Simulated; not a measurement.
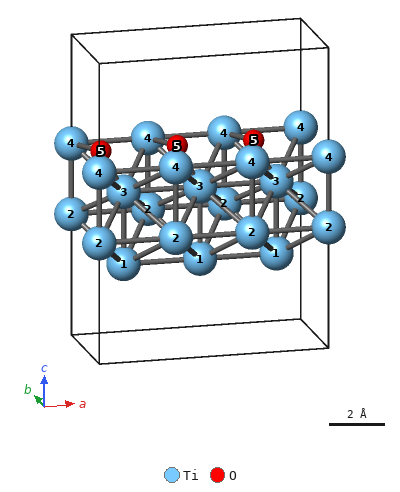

Fig. 1: The structure (ball-and-stick view of the 3 × 1 repeat of the cell, with the vacuum cut short, seen slightly off an axis; atoms are numbered from 1 in the order of the input). An atom can appear more than once, as a periodic image.

**Single-point calculation, with input and output: Ti4O**

- system: Ti4O (slab, 5 atoms in the cell)
- method: DFT, PBE, plane waves, PAW, PAW set soft_1, no spin polarisation

The structure derives from an entry of the Crystallography Open Database. Figures and captions count atoms from 1; the log counts them from 0 in places.

**Input file**
```yaml
crystal:
  lattice:
    - [2.9075446938, 0.0, 0.0]
    - [0.0, 4.1118891392, 0.0]
    - [0.0, 0.0, 19.6535692687]
  atoms:
    - { symbol: Ti, position: [0.5, 0.5, 0.2035253722] }
    - { symbol: Ti, position: [0.0, 0.0, 0.2774952616] }
    - { symbol: Ti, position: [0.5, 0.5, 0.3439484703] }
    - { symbol: Ti, position: [0.0, 0.0, 0.414864555] }
    - { symbol: O, position: [0.1666666667, 0.4, 0.4325572428] }
kpoints:
  mp_grid: { grid: [9, 7, 1] }
hamiltonian:
  xc: pbe
  pseudopotentials: { kind: paw, paw: { folder: soft_1 } }
scf:
  occupations: { method: gaussian, width: 0.1 }
  convergence: { dr2_threshold: 1.0e-11 }
output:
  forces: true
  eigenvalues: true
efield:
  axis: 3
  dipole_correction: true
  ramp_width: 0.04
```

Run on 1 thread of Arm Neoverse V2, 24 GiB of memory available, shared host.

Run as:
```bash
dft run input.yaml --threads 1 --pin off --max-ram 3072MiB --backend cpu --events-out ev --progress --plain --runs-dir out
```

**The program's output**
```
Engine: dft, aarch64-unknown-linux-gnu
Pseudopotentials: kind: paw
Pseudopotential: Ti, paw, valence charge 12, recommended cutoff 420 eV (normal), [file]
Pseudopotential: O, paw, valence charge 6, recommended cutoff 420 eV (normal), [file]
Functional definition: PBE
  parameter kappa = 0.804
  parameter beta = 0.06672455060314922
  exchange = pbe_x(kappa = kappa, mu = beta*pi^2/3)
  correlation = pbe_c(beta = beta)
Crystal: 5 atoms, lattice volume = 234.968 Å³
Basis set: ecut = 420 eV, 4573 PW (Γ), exchange–correlation on 40×60×270 points (8 copies of the dense FFT grid, shifted against one another)
Bands: 33, of which v1, the nominal top of the filled ones, is band 27 counted from 1 (26 counted from 0)
Symmetry: 1 space group operations
Space group: P1 (ITA 1), of the structure as read, at distance tolerance 6.2e-5 Å
k-points: 32 of 63 (time reversal used)
Non-local potential: Ti, projectors of the file, l = 0: 3, l = 1: 2, l = 2: 3, l = 3: 1
Non-local potential: O, projectors of the file, l = 0: 2, l = 1: 2, l = 2: 1
PAW form: soft (Blöchl's): semilocal exchange-correlation on the pseudo side does not see the compensation charge
PAW one-centre angular grid: Ti, 590 points (default); XC on 64 Gauss nodes
PAW one-centre angular grid: O, 110 points (default); XC on 64 Gauss nodes
Initial density: superposition of atomic densities (neutral atoms: chi_scale 0, normalization atom)
Initial wavefunctions: pseudopotential atomic-orbital guess
Functional: x = pbe(κ = 0.804, μ = 0.2195149727645171), c = pbe(β = 0.06672455060314922)
SCF iter   1: F=—  HF=-10571.049077 eV  |F-HF|=—  |Δ(HF+E_count)|=         —  Δρ=7.32e-2  dr2=4.71e1  ethr=3.10e-3  p=-0.000 e·Å  D=-1.20e-6 V/Å  ΔV_dip=0.00 eV  dr2_dipole=1.59e0  V_vac-E_F(+/−)=7.79/7.79 eV  ⟨swp⟩=9.3  Hψ=5485  notcnv=0
efield: sawtooth ramp at fractional position 0.7980 (placed from the atoms, in the widest stretch of the axis that holds none; the zero of the levels goes with the place), width 0.0400; the density the first Hamiltonian is built on has a dipole p = -0.000 e·Å; the dipole correction subtracts the counter field D = -1.20e-6 V/Å, which shifts the + side's vacuum level by +0.00 eV against the − side's; the planar-averaged density in the ramp window peaks in size at 1.7e-6 e/Å³
preconditioner: auto → LDOS  [metal: Δε(μ)=0.028 eV  Ē_g=4.356 eV  σ=0.100 eV  W_gap=0.16  n_scr=30 (ndim 8)  ℏωp=10.8 eV  f_vac=0.574  D(μ)=7.80/eV (n_scr^D=50)  β→1.0]
SCF iter   2: F=—  HF=-10568.088204 eV  |F-HF|=—  |Δ(HF+E_count)|=    2.96e0  Δρ=7.50e-2  dr2=4.46e1  ethr=3.10e-3  p=-0.045 e·Å  D=-3.49e-2 V/Å  ΔV_dip=0.69 eV  dr2_dipole=4.63e0  V_vac-E_F(+/−)=1.60/0.91 eV  ⟨swp⟩=8.8  Hψ=4468  notcnv=0  defer=20
SCF iter   3: F=—  HF=-10565.139567 eV  |F-HF|=—  |Δ(HF+E_count)|=    2.95e0  Δρ=1.42e-2  dr2=1.22e0  ethr=3.10e-3  p=0.000 e·Å  D=1.77e-4 V/Å  ΔV_dip=-0.00 eV  dr2_dipole=1.48e-2  V_vac-E_F(+/−)=4.17/4.18 eV  ⟨swp⟩=7.2  Hψ=3546  notcnv=0  defer=8
SCF iter   4: F=—  HF=-10565.085074 eV  |F-HF|=—  |Δ(HF+E_count)|=   5.45e-2  Δρ=6.95e-3  dr2=2.67e-1  ethr=2.26e-3  p=-0.023 e·Å  D=-1.75e-2 V/Å  ΔV_dip=0.34 eV  dr2_dipole=9.04e-2  V_vac-E_F(+/−)=3.54/3.19 eV  ⟨swp⟩=4.2  Hψ=1794  notcnv=0  defer=10
SCF iter   5: F=—  HF=-10565.088821 eV  |F-HF|=—  |Δ(HF+E_count)|=   3.75e-3  Δρ=3.43e-3  dr2=1.43e-1  ethr=4.95e-4  p=-0.017 e·Å  D=-1.27e-2 V/Å  ΔV_dip=0.25 eV  dr2_dipole=4.36e-2  V_vac-E_F(+/−)=3.22/2.97 eV  ⟨swp⟩=2.5  Hψ=1619  notcnv=0  defer=9
SCF iter   6: F=—  HF=-10565.088256 eV  |F-HF|=—  |Δ(HF+E_count)|=   5.65e-4  Δρ=1.63e-3  dr2=2.15e-2  ethr=2.65e-4  p=-0.005 e·Å  D=-3.48e-3 V/Å  ΔV_dip=0.07 eV  dr2_dipole=5.88e-3  V_vac-E_F(+/−)=3.22/3.15 eV  ⟨swp⟩=2.0  Hψ=1206  notcnv=0  defer=9
SCF iter   7: F=—  HF=-10565.090685 eV  |F-HF|=—  |Δ(HF+E_count)|=   2.43e-3  Δρ=6.64e-4  dr2=1.27e-3  ethr=3.99e-5  p=0.004 e·Å  D=3.21e-3 V/Å  ΔV_dip=-0.06 eV  dr2_dipole=1.28e-4  V_vac-E_F(+/−)=3.24/3.31 eV  ⟨swp⟩=2.0  Hψ=1240  notcnv=0  defer=9
SCF iter   8: F=—  HF=-10565.092432 eV  |F-HF|=—  |Δ(HF+E_count)|=   1.75e-3  Δρ=3.71e-4  dr2=4.51e-4  ethr=2.35e-6  p=0.008 e·Å  D=6.42e-3 V/Å  ΔV_dip=-0.13 eV  dr2_dipole=1.94e-5  V_vac-E_F(+/−)=3.22/3.35 eV  ⟨swp⟩=2.3  Hψ=1433  notcnv=0  defer=9
SCF iter   9: F=—  HF=-10565.092683 eV  |F-HF|=—  |Δ(HF+E_count)|=   2.51e-4  Δρ=1.82e-4  dr2=7.91e-5  ethr=8.36e-7  p=0.009 e·Å  D=6.99e-3 V/Å  ΔV_dip=-0.14 eV  dr2_dipole=5.88e-6  V_vac-E_F(+/−)=3.22/3.36 eV  ⟨swp⟩=2.0  Hψ=1239  notcnv=0  defer=9
SCF iter  10: F=—  HF=-10565.092811 eV  |F-HF|=—  |Δ(HF+E_count)|=   1.29e-4  Δρ=8.96e-5  dr2=1.78e-5  ethr=1.46e-7  p=0.009 e·Å  D=7.11e-3 V/Å  ΔV_dip=-0.14 eV  dr2_dipole=5.85e-7  V_vac-E_F(+/−)=3.22/3.36 eV  ⟨swp⟩=2.0  Hψ=1386  notcnv=0  defer=9
SCF iter  11: F=—  HF=-10565.092836 eV  |F-HF|=—  |Δ(HF+E_count)|=   2.48e-5  Δρ=3.52e-5  dr2=2.65e-6  ethr=3.29e-8  p=0.009 e·Å  D=7.20e-3 V/Å  ΔV_dip=-0.14 eV  dr2_dipole=4.22e-8  V_vac-E_F(+/−)=3.21/3.36 eV  ⟨swp⟩=2.6  Hψ=1556  notcnv=0  defer=9
SCF iter  12: F=—  HF=-10565.092902 eV  |F-HF|=—  |Δ(HF+E_count)|=   6.62e-5  Δρ=2.06e-5  dr2=1.51e-6  ethr=4.91e-9  p=0.009 e·Å  D=7.16e-3 V/Å  ΔV_dip=-0.14 eV  dr2_dipole=1.32e-7  V_vac-E_F(+/−)=3.21/3.36 eV  ⟨swp⟩=2.4  Hψ=1460  notcnv=0  defer=9
SCF iter  13: F=—  HF=-10565.092903 eV  |F-HF|=—  |Δ(HF+E_count)|=   9.81e-7  Δρ=9.53e-6  dr2=1.47e-7  ethr=2.80e-9  p=0.009 e·Å  D=7.12e-3 V/Å  ΔV_dip=-0.14 eV  dr2_dipole=3.75e-9  V_vac-E_F(+/−)=3.22/3.36 eV  ⟨swp⟩=2.0  Hψ=1202  notcnv=0  defer=9
SCF iter  14: F=—  HF=-10565.092903 eV  |F-HF|=—  |Δ(HF+E_count)|=   1.94e-7  Δρ=5.29e-6  dr2=6.98e-8  ethr=2.72e-10  p=0.009 e·Å  D=7.09e-3 V/Å  ΔV_dip=-0.14 eV  dr2_dipole=1.62e-8  V_vac-E_F(+/−)=3.22/3.36 eV  ⟨swp⟩=2.7  Hψ=2064  notcnv=0  defer=9
SCF iter  15: F=—  HF=-10565.092903 eV  |F-HF|=—  |Δ(HF+E_count)|=   6.66e-8  Δρ=2.61e-6  dr2=1.77e-8  ethr=1.29e-10  p=0.009 e·Å  D=7.07e-3 V/Å  ΔV_dip=-0.14 eV  dr2_dipole=1.66e-9  V_vac-E_F(+/−)=3.22/3.36 eV  ⟨swp⟩=2.5  Hψ=1729  notcnv=0  defer=9
SCF iter  16: F=—  HF=-10565.092903 eV  |F-HF|=—  |Δ(HF+E_count)|=   2.15e-8  Δρ=9.13e-7  dr2=1.50e-9  ethr=3.28e-11  p=0.009 e·Å  D=7.07e-3 V/Å  ΔV_dip=-0.14 eV  dr2_dipole=1.71e-10  V_vac-E_F(+/−)=3.22/3.36 eV  ⟨swp⟩=2.7  Hψ=1809  notcnv=0  defer=9
SCF iter  17: F=—  HF=-10565.092903 eV  |F-HF|=—  |Δ(HF+E_count)|=   1.09e-8  Δρ=4.57e-7  dr2=4.29e-10  ethr=2.77e-12  p=0.009 e·Å  D=7.07e-3 V/Å  ΔV_dip=-0.14 eV  dr2_dipole=8.57e-11  V_vac-E_F(+/−)=3.22/3.36 eV  ⟨swp⟩=2.6  Hψ=1455  notcnv=0  defer=9
SCF iter  18: F=—  HF=-10565.092903 eV  |F-HF|=—  |Δ(HF+E_count)|=   4.34e-9  Δρ=1.30e-7  dr2=3.14e-11  ethr=1.00e-12  p=0.009 e·Å  D=7.07e-3 V/Å  ΔV_dip=-0.14 eV  dr2_dipole=5.20e-12  V_vac-E_F(+/−)=3.22/3.36 eV  ⟨swp⟩=2.4  Hψ=1455  notcnv=0  defer=9
SCF iter  19: F=—  HF=-10565.092903 eV  |F-HF|=—  |Δ(HF+E_count)|=  8.88e-10  Δρ=7.61e-8  dr2=1.78e-11  ethr=1.00e-12  p=0.009 e·Å  D=7.07e-3 V/Å  ΔV_dip=-0.14 eV  dr2_dipole=7.58e-13  V_vac-E_F(+/−)=3.22/3.36 eV  ⟨swp⟩=16.5  Hψ=6814  notcnv=0
SCF iter  20: F=-10565.092903 eV  HF=-10565.092903 eV  |F-HF|=4.37e-11  |Δ(HF+E_count)|=  2.18e-11  Δρ=3.66e-8  dr2=3.14e-12  ethr=1.00e-12  p=0.009 e·Å  D=7.07e-3 V/Å  ΔV_dip=-0.14 eV  dr2_dipole=3.35e-14  V_vac-E_F(+/−)=3.22/3.36 eV  ⟨swp⟩=5.9  Hψ=4704  notcnv=0
SCF 1 converged in 20 iterations: F = -10565.092903 eV  dr2 = 3.14e-12
  greatest PAW one-centre occupation: 0.999 electrons in one spin orbital (limit 2), on the Ti atom at site 1 (counted from 0), in its partial waves of l = 0
```

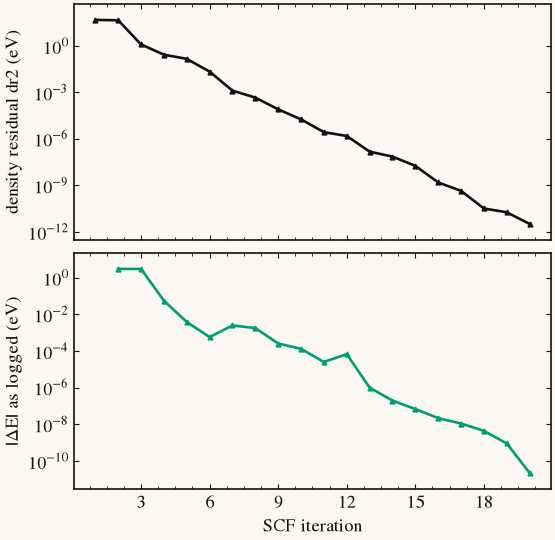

Fig. 2: Convergence of the self-consistent field: density residual dr2 and size of the energy change against the SCF iteration. The residual falls at every step.

```
SCF converged after 20 iterations
Free energy (F): -10565.092903 eV
Harris-Foulkes:  -10565.092903 eV  (|F-HF|=4.37e-11)
Internal energy: -10565.053620 eV  (E = F + TS)
E sigma→0 (E₀):  -10565.073262 eV
Entropy (-TS):   -0.039284 eV (-7.857 meV/atom)
Fermi energy:    2.064405 eV
Dipole field:    D = 0.007070 V/Å  (p = 0.009181 e·Å, saw-weighted, corrected)
Work function:   Φ+ = 3.2162 eV   Φ− = 3.3551 eV
Levels:          The Fermi level and band energies are counted from a zero that moves with the ramp; work functions are not
--- Per-component energies (eV) ---
  E_band       = -1226.312912
  E_kinetic    = 1294.246108
  E_local      = -39749.797662  (includes V_loc(G=0)·N_el)
  E_nonlocal   = 296.952166
  E_hartree    = 19171.872694
  E_xc         = -534.513642
  E_vxc        = -670.791741  (∫ρ·V_xc dr)
  E_paw        = -4332.492368  (= ΣΔE_a)
  E_vpaw       = -740.626016  (= ΣTr[D̂ρ^β])
  E_aug_tail   = 0.000443  (compensation charges beyond the density's cutoff)
  E_efield     = 0.000032  (sawtooth field / dipole correction)
  E_vefield    = -0.041499  (∫n·V_field dr)
  E_ewald      = 13288.678607
  E_smearing   = -0.039284  (= −TS)
  E_closure    = -0.000000  (closes the sum)
  Σ components = -10565.092903   (vs F -10565.092903, Δ=0.00e0)
--- Forces (eV/Å), atoms counted from 1 ---
  atom   1  Ti    -0.07006337     0.00618116     0.22340689
  atom   2  Ti     0.18681730    -0.14028868    -0.61095329
  atom   3  Ti     0.11659540    -0.05544771     0.26572151
  atom   4  Ti     0.11891053    -2.15879131     0.14509693
  atom   5  O     -0.35226012     2.34834584    -0.02327210
  max |Σ_I F_I| component: 6.98e-7 eV/Å
--- Band table (eV; the first three rows and the last of 32) ---
  k-point 0: bands = ["-54.9813", "-54.9086", "-54.6936", "-54.3999", "-31.6817", "-31.3585", "-31.2506", "-31.2394", "-31.0700", "-31.0071", "-30.9569", "-30.8821", "-30.8025", "-30.6247", "-30.5325", "-30.4747", "-17.1884", "-3.6877", "-2.9953", "-2.6133", "-2.2853", "-0.9053", "0.3597", "0.6020", "1.2120", "1.7327", "2.0945", "2.2192", "2.3855", "2.7084", "2.9703", "3.2101", "3.4197"]
  k-point 1: bands = ["-54.9794", "-54.9079", "-54.6939", "-54.4021", "-31.6891", "-31.3724", "-31.2644", "-31.2344", "-31.0643", "-31.0000", "-30.9418", "-30.8799", "-30.8043", "-30.6150", "-30.5454", "-30.4793", "-17.1414", "-3.7574", "-3.1439", "-2.4808", "-2.2165", "-0.7619", "0.4201", "0.5627", "1.1432", "1.7997", "1.9551", "2.3284", "2.5591", "2.8062", "2.9579", "3.2089", "3.3397"]
  k-point 2: bands = ["-54.9750", "-54.9064", "-54.6945", "-54.4071", "-31.7075", "-31.3883", "-31.3036", "-31.2227", "-31.0525", "-30.9836", "-30.9108", "-30.8747", "-30.8085", "-30.5979", "-30.5718", "-30.4900", "-17.0340", "-3.9874", "-3.3747", "-2.2025", "-1.9100", "-0.4920", "0.3096", "0.5876", "1.1698", "1.7026", "1.9784", "2.4183", "2.7928", "2.8790", "3.0204", "3.2028", "3.3088"]
  k-point 31: bands = ["-54.9314", "-54.8663", "-54.6545", "-54.3721", "-31.6491", "-31.3964", "-31.3226", "-31.3047", "-31.2265", "-31.1665", "-31.0692", "-30.9763", "-30.8890", "-30.7504", "-30.6204", "-30.5869", "-16.8426", "-4.1439", "-3.2548", "-2.8750", "-0.3534", "-0.0828", "0.5785", "0.6785", "1.1204", "1.3936", "1.9623", "2.1742", "2.4551", "2.7490", "3.2804", "3.7376", "3.9849"]
```

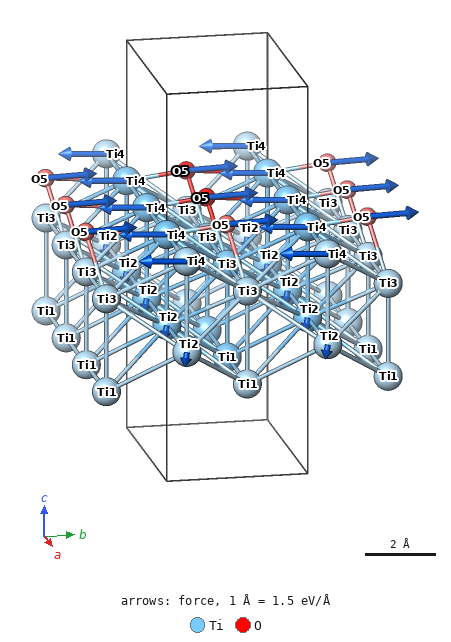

Fig. 3: Forces on the atoms as blue arrows (ball-and-stick view of the 2 × 1 repeat of the cell, with the vacuum cut short, seen slightly off an axis; neighbours outside the cell are drawn fainter; atoms are numbered from 1 in the order of the input). The largest act on O5 (2.37 eV/Å); Ti4 (2.17 eV/Å). The geometry is not a stationary point of this energy.

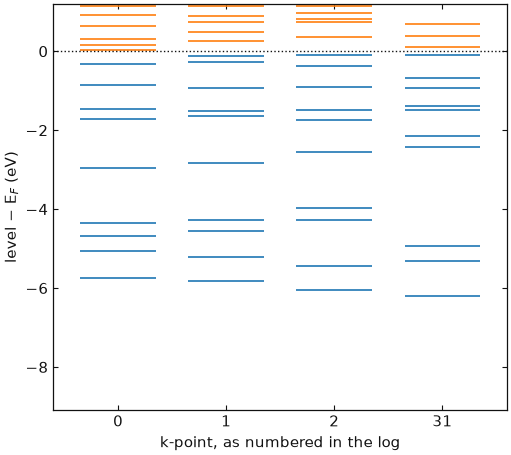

Fig. 4: Kohn–Sham levels near the Fermi level (dotted) at the few k-points that the log prints; levels within 0.02 eV of each other stand side by side. The system is metallic on the full mesh.

**Key numbers**

- outcome: converged
- electrons treated: 54
- free energy: −10565.0929 eV
- Fermi energy: 2.064 eV
- gap on the k-point mesh: none (metallic)
- largest force (length of the vector): 2.375 eV/Å
- wall time: 50 s
- peak memory: 0.47 GiB

Settings chosen away from the usual ones: scf.convergence.dr2_threshold set to 1e-11; basis.ecutwfc removed.
